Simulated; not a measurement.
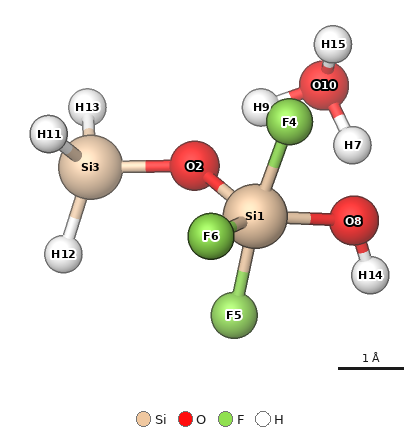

Figure 1. The structure as given in the input (ball-and-stick view, seen at a tilt; atoms are numbered from 1 in the order of the input).

## Geometry relaxation, with input and output: Si2H7O3F3 (part 1 of 2)

Si2H7O3F3, computed with RKS PBE0-D4/def2-SVP.

The input holds or restrains some coordinates. Figures and captions count atoms from 1; the log counts them from 0 in places.

What the program printed:
```
Functional definition: PBE0
  name "PBE0"
  cite "Adamo & Barone, J. Chem. Phys. 110, 6158 (1999) doi:10.1063/1.478522"
  cite "Perdew, Burke & Ernzerhof, Phys. Rev. Lett. 77, 3865 (1996) doi:10.1103/PhysRevLett.77.3865"
  parent pbe
  parameter a = 0.25
  parameter kappa = 0.804
  parameter beta = 0.06672455060314922
  exchange = (1 - a)*pbe_x(kappa = kappa, mu = beta*pi^2/3) + a*exact_x
  correlation = pbe_c(beta = beta)
1556 factors; integrals over basis functions are off by at most 5.6e-4 eV
mean field evaluation 1: about -30121.4303 eV, gradient 7.8e1 eV
mean field evaluation 2: about -30115.6986 eV, gradient 9.8e1 eV
mean field evaluation 4: about -30130.8656 eV, gradient 3.2e0 eV
mean field evaluation 8: about -30130.9070 eV, gradient 4.6e-2 eV
mean field evaluation 16: about -30130.9070 eV, gradient 1.7e-5 eV
mean field -30130.90695529 eV, -1107.2904071448 hartree, gradient 1.7e-5 eV, S^2 0.000000; 0 other end points of the search recorded, 0 dependent functions left out
the calculation of the forces begins
reference -30130.90698439 eV, -1107.2904082139 hartree; 43, 43 occupied and 112, 112 virtual orbitals, 1556 factors
relax step   1: F+E_penalty+E_count = -30131.22902078 eV  Δ(F+E_penalty+E_count) = +0.000e0 eV  max|allowed force component| = 8.288e-1 eV/Å  Δτ_max = 0.0000 Å  (26 SCF iters, accepted)
  distance Si 0 - O 7 held at 1.720525 Å   reaction = -3.5873e-1 eV/Å
  distance H 6 - O 9 held at 1.101701 Å   reaction = +3.7970e-1 eV/Å
  distance O 1 - H 8 held at 1.512929 Å   reaction = +5.9041e-1 eV/Å
  distance Si 0 - O 1 held at 1.677434 Å   reaction = -1.9405e-1 eV/Å
  distance H 6 - O 7 held at 1.394437 Å   reaction = +4.1271e-1 eV/Å
  distance H 8 - O 9 held at 1.047011 Å   reaction = +5.2844e-1 eV/Å
these checks for a lower state are left out or cut short: starts, cluster_reference, orbital_swaps, neighbouring_geometries, increment
1556 factors; integrals over basis functions are off by at most 5.8e-4 eV
mean field -30131.09059770 eV, -1107.2971558786 hartree, gradient 1.3e-5 eV, S^2 0.000000; 0 other end points of the search recorded, 0 dependent functions left out
[... from here on the field's lines of each further geometry are left out, up to the last ...]
relax step   2: F+E_penalty+E_count = -30131.41023054 eV  Δ(F+E_penalty+E_count) = -1.812e-1 eV  max|allowed force component| = 7.521e-1 eV/Å  Δτ_max = 0.1691 Å  (28 SCF iters, accepted)
relax step   3: F+E_penalty+E_count = -30131.44688150 eV  Δ(F+E_penalty+E_count) = -3.665e-2 eV  max|allowed force component| = 2.563e-1 eV/Å  Δτ_max = 0.0572 Å  (29 SCF iters, accepted)
relax step   4: F+E_penalty+E_count = -30131.42832907 eV  Δ(F+E_penalty+E_count) = +1.855e-2 eV  max|allowed force component| = 7.032e-1 eV/Å  Δτ_max = 0.2000 Å  (29 SCF iters, rejected (line search))
relax step   5: F+E_penalty+E_count = -30131.46553359 eV  Δ(F+E_penalty+E_count) = -1.865e-2 eV  max|allowed force component| = 1.527e-1 eV/Å  Δτ_max = 0.1000 Å  (28 SCF iters, accepted)
relax step   6: F+E_penalty+E_count = -30131.47463631 eV  Δ(F+E_penalty+E_count) = -9.103e-3 eV  max|allowed force component| = 7.838e-2 eV/Å  Δτ_max = 0.0995 Å  (29 SCF iters, accepted)
relax step   7: F+E_penalty+E_count = -30131.47852761 eV  Δ(F+E_penalty+E_count) = -3.891e-3 eV  max|allowed force component| = 1.601e-1 eV/Å  Δτ_max = 0.1427 Å  (28 SCF iters, accepted)
relax step   8: F+E_penalty+E_count = -30131.48265619 eV  Δ(F+E_penalty+E_count) = -4.129e-3 eV  max|allowed force component| = 1.581e-1 eV/Å  Δτ_max = 0.0515 Å  (28 SCF iters, accepted)
relax step   9: F+E_penalty+E_count = -30131.49222043 eV  Δ(F+E_penalty+E_count) = -9.564e-3 eV  max|allowed force component| = 1.792e-1 eV/Å  Δτ_max = 0.1950 Å  (27 SCF iters, accepted)
relax step  10: F+E_penalty+E_count = -30131.49983365 eV  Δ(F+E_penalty+E_count) = -7.613e-3 eV  max|allowed force component| = 2.585e-1 eV/Å  Δτ_max = 0.1949 Å  (27 SCF iters, accepted)
relax step  11: F+E_penalty+E_count = -30131.51011885 eV  Δ(F+E_penalty+E_count) = -1.029e-2 eV  max|allowed force component| = 2.318e-1 eV/Å  Δτ_max = 0.0865 Å  (28 SCF iters, accepted)
relax step  12: F+E_penalty+E_count = -30131.53457306 eV  Δ(F+E_penalty+E_count) = -2.445e-2 eV  max|allowed force component| = 6.933e-2 eV/Å  Δτ_max = 0.1998 Å  (27 SCF iters, accepted)
relax step  13: F+E_penalty+E_count = -30131.54070606 eV  Δ(F+E_penalty+E_count) = -6.133e-3 eV  max|allowed force component| = 1.908e-1 eV/Å  Δτ_max = 0.1950 Å  (28 SCF iters, accepted)
relax step  14: F+E_penalty+E_count = -30131.54409248 eV  Δ(F+E_penalty+E_count) = -3.386e-3 eV  max|allowed force component| = 8.383e-2 eV/Å  Δτ_max = 0.0730 Å  (28 SCF iters, accepted)
relax step  15: F+E_penalty+E_count = -30131.54514090 eV  Δ(F+E_penalty+E_count) = -1.048e-3 eV  max|allowed force component| = 4.304e-2 eV/Å  Δτ_max = 0.0174 Å  (29 SCF iters, accepted)
the calculation of the forces begins
reference -30131.22193878 eV, -1107.3019825744 hartree; 43, 43 occupied and 112, 112 virtual orbitals, 1556 factors
relax step  16: F+E_penalty+E_count = -30131.54549037 eV  Δ(F+E_penalty+E_count) = -3.495e-4 eV  max|allowed force component| = 1.208e-2 eV/Å  Δτ_max = 0.0148 Å  (30 SCF iters, accepted)
  distance Si 0 - O 7 held at 1.720525 Å   reaction = -6.8315e-1 eV/Å
  distance H 6 - O 9 held at 1.101701 Å   reaction = +2.6573e-1 eV/Å
  distance O 1 - H 8 held at 1.512929 Å   reaction = -1.8304e-1 eV/Å
  distance Si 0 - O 1 held at 1.677434 Å   reaction = -1.1955e0 eV/Å
  distance H 6 - O 7 held at 1.394437 Å   reaction = +4.2864e-2 eV/Å
  distance H 8 - O 9 held at 1.047011 Å   reaction = +1.7614e-1 eV/Å
1556 factors; integrals over basis functions are off by at most 5.9e-4 eV
mean field evaluation 128: about -30131.2027 eV, gradient 3.2e-1 eV
```

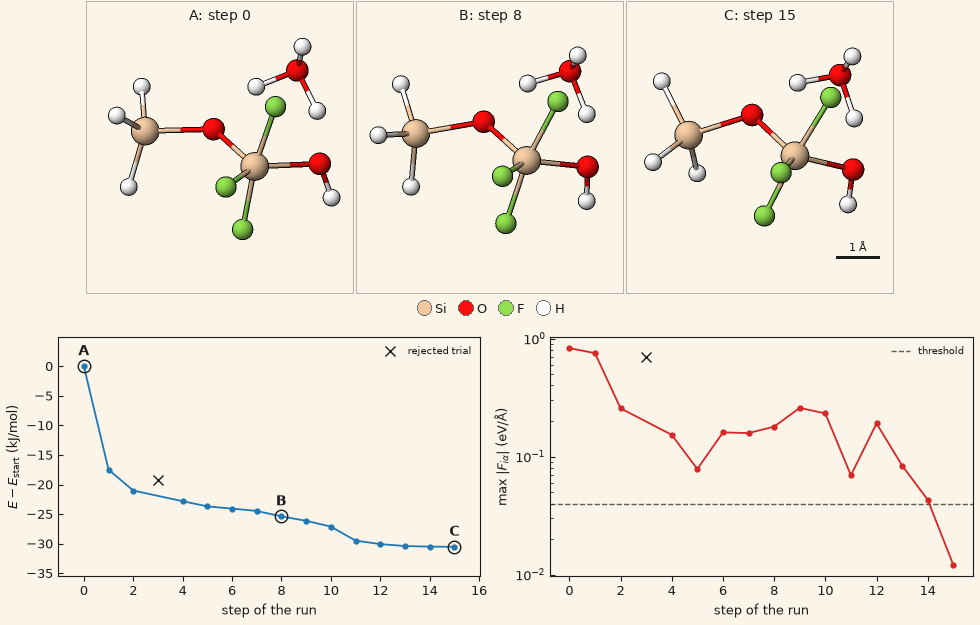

Figure 2. Frames of the restrained relaxation (ball-and-stick view, seen at a tilt) above the curves, on which the letters mark them (the first geometry is step 0 here and step 1 in the log).

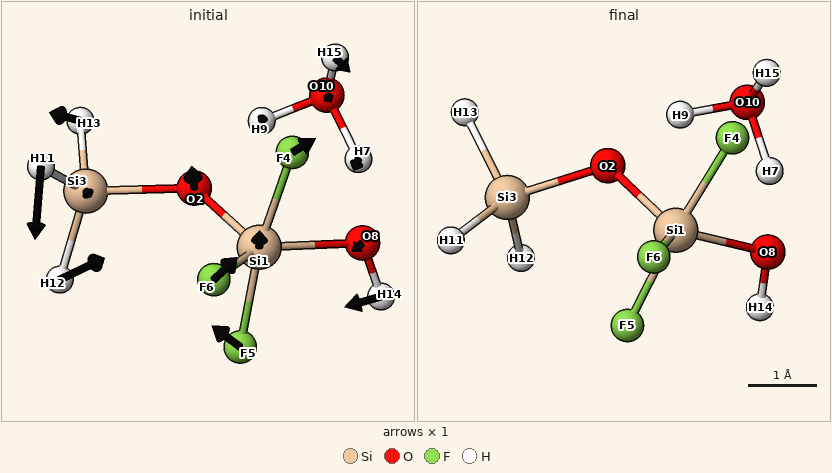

Figure 3. Before (left) and after (right) the restrained relaxation, at one scale (ball-and-stick view, seen at a tilt). The black arrows give the displacements, at true length. H11 moves most after the best rigid fit: 1.14 Å. By element the largest moves are H 1.14 Å, F 0.60 Å, O 0.45 Å, Si 0.31 Å. Distances before and after: O2–Si3 1.632 → 1.699 Å, Si1–F5 1.648 → 1.683 Å, Si3–H12 1.456 → 1.489 Å, Si3–H11 1.457 → 1.485 Å. Among the angles that change: F6–Si1–O8 140.5° → 131.3°, O2–Si3–H13 97.9° → 104.9°, O2–Si1–F6 116.9° → 123.1°. The energy falls by 30.5 kJ/mol in 15 geometry steps. Largest force component left free by the constraints: 0.83 eV/Å at the start, 0.012 eV/Å at the end. The line search rejected the trial step at point 3 (counted from 0) and went back. (Atoms are counted from 1 in the order of the input.)

```
mean field -30131.22191057 eV, -1107.3019815378 hartree, gradient 1.4e-5 eV, S^2 0.000000; 1 other end points of the search recorded, 0 dependent functions left out
the calculation of the forces begins
reference -30131.22193878 eV, -1107.3019825744 hartree; 43, 43 occupied and 112, 112 virtual orbitals, 1556 factors
Total energy: -30131.54551858 eV, -1107.3138739125 hartree
Atom 0 at    -0.306463     0.693482     0.936038 Å, force    -0.495298     0.753979     0.811982 eV/Å
Atom 1 at    -0.041051     0.345412    -0.683279 Å, force     0.023311    -0.175002    -1.165903 eV/Å
Atom 2 at    -1.221916    -0.148174    -1.800016 Å, force    -0.002547     0.000229     0.000772 eV/Å
Atom 3 at     1.187292     1.485426     1.018926 Å, force    -0.003086     0.002026     0.003423 eV/Å
Atom 4 at    -1.749911    -0.171494     0.957562 Å, force     0.005837    -0.003054    -0.004829 eV/Å
Atom 5 at    -1.065095     2.032665     1.439219 Å, force     0.002606    -0.002145    -0.001639 eV/Å
Atom 6 at     1.509676    -0.820281     0.934367 Å, force     0.124108     0.054415    -0.191301 eV/Å
Atom 7 at     0.451840    -0.579555     1.810430 Å, force     0.333134    -0.519982     0.310373 eV/Å
Atom 8 at     1.328754    -0.278938    -0.532371 Å, force     0.302861    -0.134311     0.111316 eV/Å
Atom 9 at     2.128628    -0.634471     0.042112 Å, force    -0.279861     0.016019     0.112996 eV/Å
Atom 10 at    -2.401972     0.749879    -1.729757 Å, force     0.000401     0.000554     0.000215 eV/Å
Atom 11 at    -1.596714    -1.570565    -1.567155 Å, force     0.000216    -0.000377     0.001416 eV/Å
Atom 12 at    -0.562787    -0.032611    -3.132130 Å, force     0.000942     0.000337    -0.000432 eV/Å
Atom 13 at    -0.170893    -1.296155     1.989959 Å, force    -0.009072     0.012076     0.009209 eV/Å
Atom 14 at     2.510614     0.225280     0.315996 Å, force    -0.003551    -0.004763     0.002402 eV/Å
Dipole moment:     0.510437    -0.719646    -0.327628 e Å
```

Trajectory as extended XYZ (Å, eV, eV/Å), 16 frames, from step=1 to step=16:
```
15
Properties=species:S:1:pos:R:3:forces:R:3 step=1 energy=-30131.22902
Si   -0.4741    0.4312    1.0089    0.1035   0.6075   0.6330
O    -0.2281   -0.0503   -0.5790    0.9478  -0.2956   0.5926
Si   -1.2293    0.0077   -1.8661   -0.0901  -0.2167  -0.8288
F     0.7772    1.5483    0.8949    0.3846   0.0168  -0.0163
F    -1.6713   -0.6435    1.3640   -0.1147  -0.4851   0.1169
F    -1.4966    1.6449    1.2500   -0.6319   0.7077   0.0641
H     1.6822   -0.6575    0.9193   -0.0017   0.1340  -0.0101
O     0.6642   -0.5346    1.8643    0.9480  -0.1009   0.2319
H     1.2505   -0.3694   -0.5495    0.2858   0.1294   0.1059
O     2.1654   -0.5065   -0.0592   -0.3755  -0.1921   0.1571
H    -1.5788    1.3987   -2.1247   -0.2864   0.5438  -0.2836
H    -2.3926   -0.8317   -1.6191   -0.5976  -0.3135  -0.0718
H    -0.3088   -0.5515   -2.8620   -0.0784  -0.1451  -0.7880
H     0.3049   -1.2769    2.3470   -0.2782  -0.4276   0.0451
H     2.5352    0.3910    0.0111   -0.2151   0.0375   0.0521
15
Properties=species:S:1:pos:R:3:forces:R:3 step=2 energy=-30131.41023
Si   -0.4385    0.4417    1.0255   -0.3765   0.6325   0.7643
O    -0.2147   -0.0528   -0.5617    0.4302  -0.2641  -0.6226
Si   -1.2244   -0.0133   -1.8781   -0.2513  -0.1107  -0.7521
F     0.8412    1.5322    0.9115    0.1795   0.0121   0.0098
F    -1.6427   -0.6324    1.3857   -0.1513  -0.2856   0.0759
F    -1.4571    1.6738    1.2611   -0.2418   0.3675  -0.0021
H     1.6955   -0.6593    0.9531   -0.0186   0.1410  -0.0590
O     0.6701   -0.5489    1.8915    0.8797  -0.3805   0.4149
H     1.2674   -0.3541   -0.5223    0.3614   0.0636   0.1525
O     2.1780   -0.4784   -0.0207   -0.3089  -0.2442   0.0677
H    -1.6245    1.3806   -2.1843   -0.0228   0.1383  -0.0099
H    -2.4298   -0.8442   -1.6629   -0.1034  -0.1062   0.0524
H    -0.4044   -0.5635   -3.0010   -0.0774   0.0180   0.0093
H     0.2807   -1.3162    2.3271   -0.1199  -0.0202  -0.1628
H     2.5033    0.4346    0.0753   -0.1790   0.0386   0.0617
15
Properties=species:S:1:pos:R:3:forces:R:3 step=3 energy=-30131.44688
Si   -0.4188    0.4495    1.0282   -0.7006   0.7057   0.7481
O    -0.2060   -0.0418   -0.5615    0.1672  -0.2404  -1.1156
Si   -1.2317   -0.0237   -1.8921   -0.1961  -0.0241  -0.2563
F     0.8802    1.5238    0.9236    0.0678   0.0408   0.0222
F    -1.6313   -0.6279    1.3843   -0.0825  -0.0911   0.0463
F    -1.4334    1.6974    1.2584   -0.0008   0.0721  -0.0282
H     1.7008   -0.6623    0.9654   -0.0354   0.1100  -0.1083
O     0.6725   -0.5541    1.9011    0.7741  -0.5336   0.4548
H     1.2758   -0.3430   -0.5118    0.3552  -0.0091   0.1465
O     2.1837   -0.4673   -0.0054   -0.2691  -0.1837   0.0588
H    -1.6420    1.3775   -2.1986    0.0212  -0.0448   0.0322
H    -2.4349   -0.8699   -1.6542    0.0564   0.0198   0.0346
H    -0.4410   -0.5753   -3.0352   -0.0056   0.0205   0.0878
H     0.2556   -1.3402    2.2817   -0.0324   0.1262  -0.1700
H     2.4704    0.4571    0.1161   -0.1194   0.0316   0.0471
15
Properties=species:S:1:pos:R:3:forces:R:3 step=4 energy=-30131.42833 accepted=F
Si   -0.3991    0.4500    1.0246   -0.4636   1.5346   0.6367
O    -0.1693    0.0140   -0.5788   -0.1034  -0.3913  -1.0693
Si   -1.2480   -0.0333   -1.8856    0.0729  -0.0027   0.0753
F     0.9224    1.5237    0.9741   -0.0295   0.0217  -0.1138
F    -1.6363   -0.6170    1.3659    0.2853  -0.0674  -0.0499
F    -1.4001    1.7144    1.2320   -0.0389  -0.0493  -0.0034
H     1.7057   -0.6754    0.9735   -0.0022   0.0973  -0.1487
O     0.6889   -0.5390    1.9180    0.0671  -0.8820   0.1408
H     1.3000   -0.3391   -0.5047    0.3791  -0.0987   0.0901
O     2.2014   -0.4761    0.0100   -0.3528   0.0888   0.1009
H    -1.7009    1.3503   -2.1975   -0.0114  -0.0261   0.0046
H    -2.4084   -0.9143   -1.5788    0.0391   0.0225   0.0112
H    -0.4592   -0.5860   -3.0231   -0.0091  -0.0033   0.0006
H     0.1716   -1.3353    2.1003    0.1820  -0.2343   0.3052
H     2.4316    0.4629    0.1700   -0.0146  -0.0100   0.0198
15
Properties=species:S:1:pos:R:3:forces:R:3 step=5 energy=-30131.46553
Si   -0.3964    0.4587    1.0227   -0.7719   0.7017   0.6955
O    -0.1863   -0.0137   -0.5730    0.0547  -0.2245  -1.1266
Si   -1.2395   -0.0323   -1.8903   -0.0746  -0.0240  -0.0714
F     0.9263    1.5143    0.9443    0.0187   0.0870   0.0227
F    -1.6272   -0.6084    1.3669   -0.0277  -0.0175   0.0143
F    -1.3949    1.7210    1.2432    0.0344   0.0389  -0.0089
H     1.6988   -0.6832    0.9604    0.0208   0.1115  -0.1684
O     0.6718   -0.5686    1.8967    0.6276  -0.5967   0.4151
H     1.2890   -0.3442   -0.5180    0.4108  -0.0348   0.1582
O     2.1911   -0.4509    0.0026   -0.2739  -0.0952   0.0696
H    -1.6754    1.3577   -2.2025    0.0057  -0.0214   0.0143
H    -2.4196   -0.8963   -1.6125    0.0353   0.0110   0.0172
H    -0.4509   -0.5860   -3.0301   -0.0037   0.0075   0.0379
H     0.2169   -1.3611    2.2166    0.0166   0.1112  -0.0796
H     2.3963    0.4929    0.1730   -0.0730  -0.0546   0.0100
```

Timing: the PBE0-D4/def2-SVP run behind this (15 atoms in its input) needed 26 s of wall time on one NVIDIA H100 GPU, with 4 threads of AMD EPYC 7R13. The command was `dft run in.yaml --threads 4 --pin off --events-out ev --progress --plain --max-ram 66560MiB --backend cuda --devices 0, --max-vram 37GiB`. The host and GPU were shared, so the time is rough. The program was a development build.
